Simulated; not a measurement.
C4H6F2: geometry relaxation

C4H6F2, computed with RKS PBE0-D4/def2-TZVP.

The geometry: PBE-D4/def2-SVP start. Figures and captions count atoms from 1; the log counts them from 0 in places.

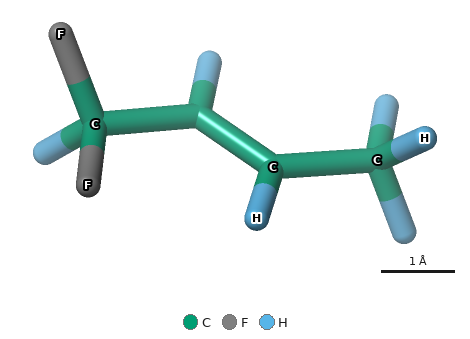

Figure 1. The starting structure (stick view, seen at a tilt).

### Results in brief

```json
{"quantity": "outcome", "value": "converged"}
{"quantity": "total energy", "value": "−9672.9634 eV"}
{"quantity": "mean-field energy", "value": "−9672.7960 eV"}
{"quantity": "dispersion energy", "value": "−0.1674 eV"}
{"quantity": "SCF solution under orbital rotations", "value": "stable"}
{"quantity": "largest force (length of the vector) at the end", "value": "0.001 eV/Å"}
{"quantity": "dipole moment", "value": "2.49 D"}
{"quantity": "hardware", "value": "4 threads of Arm Neoverse V1, 23 GiB of memory available, shared host"}
{"quantity": "wall time", "value": "29 s (CPU time 1.8 min)"}
{"quantity": "peak memory", "value": "0.56 GiB"}
```

### Input file
```yaml
crystal:
  periodic: [false, false, false]
  atoms:
    - {symbol: C, position_ang: [-1.410891, -0.430568, -1.308789]}
    - {symbol: C, position_ang: [-0.315481, 0.227631, -0.531714]}
    - {symbol: C, position_ang: [0.329868, -0.314555, 0.516344]}
    - {symbol: C, position_ang: [1.421728, 0.380022, 1.273286]}
    - {symbol: F, position_ang: [1.102207, 0.432615, 2.610441]}
    - {symbol: F, position_ang: [1.604062, 1.663161, 0.832393]}
    - {symbol: H, position_ang: [-1.139318, -0.520647, -2.382748]}
    - {symbol: H, position_ang: [-2.339178, 0.179794, -1.278791]}
    - {symbol: H, position_ang: [-1.648179, -1.441737, -0.923735]}
    - {symbol: H, position_ang: [-0.015902, 1.242991, -0.846660]}
    - {symbol: H, position_ang: [0.084466, -1.327034, 0.881682]}
    - {symbol: H, position_ang: [2.403819, -0.146873, 1.192291]}
basis:
  gaussian: {orbitals: def2-TZVP}
hamiltonian: {xc: pbe0, dispersion: d4}
relax: {f_tol: 0.005, max_steps: 150}
```

Launch command:
```bash
dft run in.yaml --threads 4 --pin off --events-out ev --progress --plain --max-ram 10444MiB
```

### What the program printed
```
Functional definition: PBE0
  name "PBE0"
  cite "Adamo & Barone, J. Chem. Phys. 110, 6158 (1999) doi:10.1063/1.478522"
  cite "Perdew, Burke & Ernzerhof, Phys. Rev. Lett. 77, 3865 (1996) doi:10.1103/PhysRevLett.77.3865"
  parent pbe
  parameter a = 0.25
  parameter kappa = 0.804
  parameter beta = 0.06672455060314922
  exchange = (1 - a)*pbe_x(kappa = kappa, mu = beta*pi^2/3) + a*exact_x
  correlation = pbe_c(beta = beta)
1296 factors; their error is unknown
mean field evaluation 1: about -9665.7802 eV, gradient 5.7e1 eV
mean field evaluation 2: about -9664.3531 eV, gradient 6.1e1 eV
mean field evaluation 4: about -9672.6859 eV, gradient 4.7e0 eV
mean field evaluation 8: about -9672.7328 eV, gradient 5.3e-2 eV
mean field evaluation 16: about -9672.7395 eV, gradient 3.5e-4 eV
mean field -9672.73948044 eV, -355.4666194878 hartree, gradient 2.6e-5 eV, S^2 0.000000; 0 other end points of the search recorded, 0 dependent functions left out
the calculation of the forces begins
reference -9672.73950858 eV, -355.4666205219 hartree; 24, 24 occupied and 198, 198 virtual orbitals, 1296 factors
relax step   1: F+E_penalty+E_count = -9672.90584486 eV  Δ(F+E_penalty+E_count) = +0.000e0 eV  max|allowed force component| = 5.609e-1 eV/Å  Δτ_max = 0.0000 Å  (30 SCF iters, accepted)
these checks for a lower state are left out or cut short: starts, cluster_reference, orbital_swaps, neighbouring_geometries, increment
1296 factors; their error is unknown
mean field -9672.79168929 eV, -355.4685381276 hartree, gradient 1.3e-5 eV, S^2 0.000000; 0 other end points of the search recorded, 0 dependent functions left out
the calculation of the forces begins
reference -9672.79171722 eV, -355.4685391541 hartree; 24, 24 occupied and 198, 198 virtual orbitals, 1296 factors
relax step   2: F+E_penalty+E_count = -9672.95885198 eV  Δ(F+E_penalty+E_count) = -5.301e-2 eV  max|allowed force component| = 2.016e-1 eV/Å  Δτ_max = 0.0244 Å  (32 SCF iters, accepted)
these checks for a lower state are left out or cut short: starts, cluster_reference, orbital_swaps, neighbouring_geometries, increment
1296 factors; their error is unknown
mean field evaluation 32: about -9672.7957 eV, gradient 1.2e-5 eV
mean field -9672.79573100 eV, -355.4686866579 hartree, gradient 1.2e-5 eV, S^2 0.000000; 0 other end points of the search recorded, 0 dependent functions left out
the calculation of the forces begins
reference -9672.79575886 eV, -355.4686876818 hartree; 24, 24 occupied and 198, 198 virtual orbitals, 1296 factors
relax step   3: F+E_penalty+E_count = -9672.96315783 eV  Δ(F+E_penalty+E_count) = -4.306e-3 eV  max|allowed force component| = 3.317e-2 eV/Å  Δτ_max = 0.0131 Å  (32 SCF iters, accepted)
these checks for a lower state are left out or cut short: starts, cluster_reference, orbital_swaps, neighbouring_geometries, increment
1296 factors; their error is unknown
mean field -9672.79581240 eV, -355.4686896493 hartree, gradient 1.2e-5 eV, S^2 0.000000; 0 other end points of the search recorded, 0 dependent functions left out
the calculation of the forces begins
reference -9672.79584027 eV, -355.4686906734 hartree; 24, 24 occupied and 198, 198 virtual orbitals, 1296 factors
relax step   4: F+E_penalty+E_count = -9672.96324022 eV  Δ(F+E_penalty+E_count) = -8.239e-5 eV  max|allowed force component| = 1.800e-2 eV/Å  Δτ_max = 0.0101 Å  (32 SCF iters, accepted)
these checks for a lower state are left out or cut short: starts, cluster_reference, orbital_swaps, neighbouring_geometries, increment
1296 factors; their error is unknown
mean field -9672.79591092 eV, -355.4686932696 hartree, gradient 1.2e-5 eV, S^2 0.000000; 0 other end points of the search recorded, 0 dependent functions left out
the calculation of the forces begins
reference -9672.79593879 eV, -355.4686942940 hartree; 24, 24 occupied and 198, 198 virtual orbitals, 1296 factors
relax step   5: F+E_penalty+E_count = -9672.96332707 eV  Δ(F+E_penalty+E_count) = -8.685e-5 eV  max|allowed force component| = 8.451e-3 eV/Å  Δτ_max = 0.0043 Å  (32 SCF iters, accepted)
these checks for a lower state are left out or cut short: starts, cluster_reference, orbital_swaps, neighbouring_geometries, increment
1296 factors; their error is unknown
mean field -9672.79592363 eV, -355.4686937368 hartree, gradient 1.2e-5 eV, S^2 0.000000; 0 other end points of the search recorded, 0 dependent functions left out
the calculation of the forces begins
reference -9672.79595150 eV, -355.4686947611 hartree; 24, 24 occupied and 198, 198 virtual orbitals, 1296 factors
relax step   6: F+E_penalty+E_count = -9672.96333399 eV  Δ(F+E_penalty+E_count) = -6.919e-6 eV  max|allowed force component| = 1.222e-2 eV/Å  Δτ_max = 0.0028 Å  (32 SCF iters, accepted)
these checks for a lower state are left out or cut short: starts, cluster_reference, orbital_swaps, neighbouring_geometries, increment
1296 factors; their error is unknown
mean field -9672.79593747 eV, -355.4686942453 hartree, gradient 1.2e-5 eV, S^2 0.000000; 0 other end points of the search recorded, 0 dependent functions left out
the calculation of the forces begins
reference -9672.79596534 eV, -355.4686952698 hartree; 24, 24 occupied and 198, 198 virtual orbitals, 1296 factors
relax step   7: F+E_penalty+E_count = -9672.96334219 eV  Δ(F+E_penalty+E_count) = -8.204e-6 eV  max|allowed force component| = 5.319e-3 eV/Å  Δτ_max = 0.0013 Å  (32 SCF iters, accepted)
these checks for a lower state are left out or cut short: starts, cluster_reference, orbital_swaps, neighbouring_geometries, increment
1296 factors; their error is unknown
mean field evaluation 64: about -9672.7955 eV, gradient 5.6e-1 eV
mean field -9672.79594137 eV, -355.4686943887 hartree, gradient 1.2e-5 eV, S^2 0.000000; 0 other end points of the search recorded, 0 dependent functions left out
the calculation of the forces begins
reference -9672.79596925 eV, -355.4686954133 hartree; 24, 24 occupied and 198, 198 virtual orbitals, 1296 factors
relax step   8: F+E_penalty+E_count = -9672.96334370 eV  Δ(F+E_penalty+E_count) = -1.506e-6 eV  max|allowed force component| = 1.142e-3 eV/Å  Δτ_max = 0.0011 Å  (32 SCF iters, accepted)
```

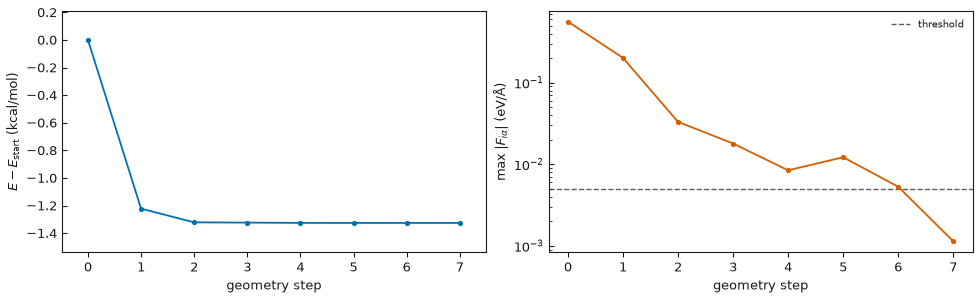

Figure 2. Progress of the relaxation, step by step (the first geometry is step 0 here and step 1 in the log).

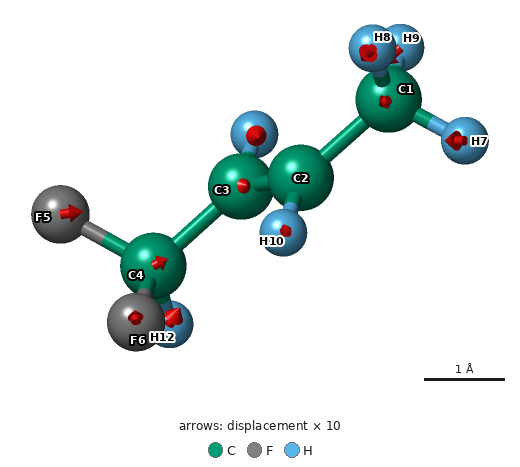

Figure 3. The starting structure with the displacements as red arrows, magnified 10 times (ball-and-stick view, seen at a tilt). The two geometries are laid on each other by the best rigid fit. The largest moves after the best rigid fit, 0.035 Å, are those of H9 and H11. Largest moves by element: H 0.035 Å, F 0.029 Å, C 0.021 Å. Distances before and after: C4–H12 1.117 → 1.097 Å, C2–C3 1.345 → 1.325 Å, C2–H10 1.104 → 1.087 Å, C1–H7 1.111 → 1.094 Å. The energy falls by 1.33 kcal/mol in 7 geometry steps. Largest force component: 0.56 eV/Å at the start, 0.0011 eV/Å at the end. (Atoms are counted from 1 in the order of the input.)

```
1296 factors; their error is unknown
mean field -9672.79594137 eV, -355.4686943887 hartree, gradient 1.2e-5 eV, S^2 0.000000; 1 other end points of the search recorded, 0 dependent functions left out
the calculation of the forces begins
reference -9672.79596925 eV, -355.4686954133 hartree; 24, 24 occupied and 198, 198 virtual orbitals, 1296 factors
Total energy: -9672.96337158 eV, -355.4748473353 hartree
Atom 0 at    -1.398792    -0.429646    -1.296559 Å, force    -0.000371    -0.000151    -0.000031 eV/Å
Atom 1 at    -0.309313     0.231648    -0.530703 Å, force     0.000699     0.000029     0.000615 eV/Å
Atom 2 at     0.320900    -0.305080     0.503813 Å, force     0.000098    -0.000470    -0.000268 eV/Å
Atom 3 at     1.409822     0.371583     1.258174 Å, force    -0.001142     0.000350    -0.000314 eV/Å
Atom 4 at     1.095019     0.419278     2.585662 Å, force     0.000008     0.000197    -0.000084 eV/Å
Atom 5 at     1.595624     1.649020     0.842875 Å, force     0.000247    -0.000055     0.000472 eV/Å
Atom 6 at    -1.128641    -0.524187    -2.352800 Å, force     0.000002     0.000074    -0.000042 eV/Å
Atom 7 at    -2.313014     0.170707    -1.261747 Å, force    -0.000064    -0.000084    -0.000115 eV/Å
Atom 8 at    -1.624095    -1.423552    -0.906893 Å, force     0.000059     0.000041     0.000139 eV/Å
Atom 9 at    -0.018828     1.229195    -0.850017 Å, force     0.000016    -0.000015    -0.000051 eV/Å
Atom 10 at     0.073875    -1.300516     0.862753 Å, force    -0.000265     0.000203    -0.000115 eV/Å
Atom 11 at     2.374644    -0.143651     1.179440 Å, force     0.000714    -0.000121    -0.000208 eV/Å
Dipole moment:    -0.122176    -0.323634    -0.386354 e Å
```

### Trajectory as extended XYZ (Å, eV, eV/Å), 8 frames, from step=1 to step=8
```
12
Properties=species:S:1:pos:R:3:forces:R:3 step=1 energy=-9672.90584
C    -1.4109   -0.4306   -1.3088   -0.2141  -0.1291  -0.1591
C    -0.3155    0.2276   -0.5317    0.5105  -0.0199   0.5609
C     0.3299   -0.3146    0.5163   -0.4887   0.1119  -0.5139
C     1.4217    0.3800    1.2733    0.2157  -0.1435  -0.1155
F     1.1022    0.4326    2.6104    0.1487   0.0759  -0.5287
F     1.6041    1.6632    0.8324   -0.0772  -0.5272   0.3052
H    -1.1393   -0.5206   -2.3827   -0.0893   0.0426   0.5328
H    -2.3392    0.1798   -1.2788    0.4667  -0.2793   0.0269
H    -1.6482   -1.4417   -0.9237    0.1356   0.4959  -0.1690
H    -0.0159    1.2430   -0.8467   -0.1823  -0.5408   0.1510
H     0.0845   -1.3270    0.8817    0.1354   0.5433  -0.1905
H     2.4038   -0.1469    1.1923   -0.5609   0.3702   0.0999
12
Properties=species:S:1:pos:R:3:forces:R:3 step=2 energy=-9672.95885
C    -1.4011   -0.4300   -1.3002   -0.0931  -0.0294  -0.0615
C    -0.3133    0.2294   -0.5280    0.1366   0.0352   0.1294
C     0.3204   -0.3095    0.5084   -0.0563   0.0028  -0.0898
C     1.4133    0.3723    1.2599    0.0519   0.0300   0.0097
F     1.0974    0.4293    2.5906    0.0444   0.0127  -0.1691
F     1.6000    1.6512    0.8324   -0.0318  -0.2016   0.0931
H    -1.1279   -0.5198   -2.3611   -0.0314   0.0132   0.1570
H    -2.3195    0.1729   -1.2661    0.1322  -0.0869  -0.0015
H    -1.6302   -1.4300   -0.9156    0.0411   0.1405  -0.0463
H    -0.0205    1.2338   -0.8394   -0.0562  -0.1528   0.0179
H     0.0748   -1.3100    0.8678    0.0434   0.1446  -0.0481
H     2.3840   -0.1448    1.1854   -0.1808   0.0917   0.0092
12
Properties=species:S:1:pos:R:3:forces:R:3 step=3 energy=-9672.96316
C    -1.4000   -0.4284   -1.2956    0.0050  -0.0072  -0.0105
C    -0.3096    0.2298   -0.5294    0.0201   0.0011  -0.0020
C     0.3225   -0.3085    0.5030   -0.0023   0.0050   0.0107
C     1.4086    0.3715    1.2582    0.0128   0.0332   0.0028
F     1.0918    0.4242    2.5854   -0.0056  -0.0054  -0.0216
F     1.5942    1.6484    0.8386   -0.0067  -0.0207   0.0103
H    -1.1296   -0.5214   -2.3516    0.0001  -0.0017  -0.0113
H    -2.3134    0.1728   -1.2606   -0.0044   0.0062   0.0045
H    -1.6267   -1.4225   -0.9082   -0.0023  -0.0080   0.0059
H    -0.0148    1.2260   -0.8482   -0.0189   0.0146   0.0005
H     0.0799   -1.3056    0.8591   -0.0122  -0.0038   0.0112
H     2.3742   -0.1415    1.1834    0.0144  -0.0133  -0.0006
12
Properties=species:S:1:pos:R:3:forces:R:3 step=4 energy=-9672.96324
C    -1.3983   -0.4295   -1.2970   -0.0026  -0.0004   0.0015
C    -0.3094    0.2305   -0.5300   -0.0072   0.0103   0.0153
C     0.3217   -0.3069    0.5035   -0.0027  -0.0002  -0.0006
C     1.4102    0.3708    1.2572   -0.0082   0.0180   0.0058
F     1.0928    0.4246    2.5837    0.0002  -0.0022   0.0084
F     1.5982    1.6466    0.8373    0.0020  -0.0013   0.0008
H    -1.1286   -0.5210   -2.3535    0.0022  -0.0010  -0.0049
H    -2.3128    0.1700   -1.2604   -0.0064   0.0039  -0.0002
H    -1.6229   -1.4244   -0.9099   -0.0002  -0.0064   0.0017
H    -0.0224    1.2308   -0.8436    0.0099  -0.0027  -0.0173
H     0.0740   -1.3015    0.8639    0.0064  -0.0102  -0.0068
H     2.3746   -0.1451    1.1827    0.0067  -0.0078  -0.0038
12
Properties=species:S:1:pos:R:3:forces:R:3 step=5 energy=-9672.96333
C    -1.3990   -0.4293   -1.2965   -0.0028  -0.0016  -0.0013
C    -0.3099    0.2310   -0.5297    0.0074   0.0024   0.0043
C     0.3217   -0.3066    0.5036   -0.0019   0.0005  -0.0017
C     1.4098    0.3713    1.2578    0.0007   0.0085   0.0015
F     1.0927    0.4237    2.5846    0.0000  -0.0015   0.0010
F     1.5973    1.6475    0.8389   -0.0004  -0.0037   0.0022
H    -1.1289   -0.5218   -2.3530    0.0004  -0.0002   0.0000
H    -2.3134    0.1707   -1.2607   -0.0010   0.0002   0.0002
H    -1.6240   -1.4240   -0.9088    0.0002  -0.0006   0.0006
H    -0.0198    1.2294   -0.8467   -0.0025  -0.0004  -0.0044
H     0.0760   -1.3026    0.8619   -0.0005  -0.0006  -0.0008
H     2.3746   -0.1444    1.1826    0.0005  -0.0029  -0.0015
12
Properties=species:S:1:pos:R:3:forces:R:3 step=6 energy=-9672.96333
C    -1.3988   -0.4295   -1.2966   -0.0008  -0.0009  -0.0001
C    -0.3094    0.2311   -0.5302    0.0026   0.0012   0.0048
C     0.3212   -0.3060    0.5039   -0.0052  -0.0020  -0.0031
C     1.4098    0.3714    1.2578   -0.0056   0.0122   0.0103
F     1.0944    0.4216    2.5852   -0.0002  -0.0054  -0.0024
F     1.5959    1.6484    0.8412    0.0013  -0.0009  -0.0035
H    -1.1287   -0.5230   -2.3529    0.0006  -0.0002  -0.0011
H    -2.3130    0.1708   -1.2614   -0.0010   0.0007   0.0004
H    -1.6241   -1.4237   -0.9080   -0.0003  -0.0016   0.0007
H    -0.0191    1.2291   -0.8481   -0.0003   0.0010  -0.0040
H     0.0745   -1.3016    0.8628    0.0011   0.0008  -0.0009
H     2.3744   -0.1438    1.1804    0.0077  -0.0049  -0.0009
12
Properties=species:S:1:pos:R:3:forces:R:3 step=7 energy=-9672.96334
C    -1.3988   -0.4296   -1.2966   -0.0003  -0.0004  -0.0001
C    -0.3094    0.2315   -0.5305    0.0014   0.0004   0.0014
C     0.3210   -0.3054    0.5038   -0.0022  -0.0001  -0.0019
C     1.4098    0.3716    1.2580   -0.0011   0.0022   0.0053
F     1.0947    0.4203    2.5855   -0.0001  -0.0024  -0.0017
F     1.5958    1.6488    0.8423    0.0005   0.0001  -0.0023
H    -1.1287   -0.5237   -2.3529    0.0000  -0.0001   0.0000
H    -2.3131    0.1707   -1.2615    0.0001  -0.0001   0.0001
H    -1.6241   -1.4236   -0.9073    0.0000   0.0000   0.0001
H    -0.0189    1.2291   -0.8494   -0.0006   0.0002  -0.0009
H     0.0742   -1.3010    0.8626    0.0002   0.0007   0.0002
H     2.3745   -0.1438    1.1799    0.0020  -0.0005  -0.0002
12
Properties=species:S:1:pos:R:3:forces:R:3 step=8 energy=-9672.96334
C    -1.3988   -0.4296   -1.2966   -0.0004  -0.0002   0.0000
C    -0.3093    0.2316   -0.5307    0.0007   0.0000   0.0006
C     0.3209   -0.3051    0.5038    0.0001  -0.0005  -0.0003
C     1.4098    0.3716    1.2582   -0.0011   0.0003  -0.0003
F     1.0950    0.4193    2.5857    0.0000   0.0002  -0.0001
F     1.5956    1.6490    0.8429    0.0002  -0.0001   0.0005
H    -1.1286   -0.5242   -2.3528    0.0000   0.0001   0.0000
H    -2.3130    0.1707   -1.2617   -0.0001  -0.0001  -0.0001
H    -1.6241   -1.4236   -0.9069    0.0001   0.0000   0.0001
H    -0.0188    1.2292   -0.8500    0.0000   0.0000  -0.0001
H     0.0739   -1.3005    0.8628   -0.0003   0.0002  -0.0001
H     2.3746   -0.1437    1.1794    0.0007  -0.0001  -0.0002
```

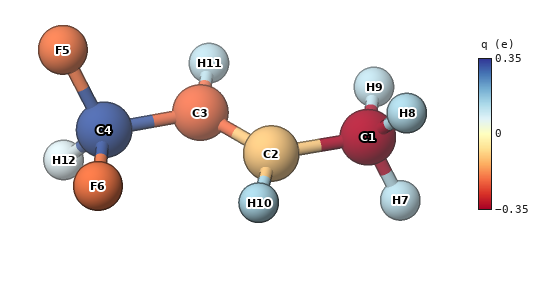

Figure 4. Mulliken charges, as the colour of each atom (ball-and-stick view, seen at a tilt; atoms are numbered from 1 in the order of the input). By element: C −0.33 to +0.31, F −0.20 and H +0.07 to +0.14 e.
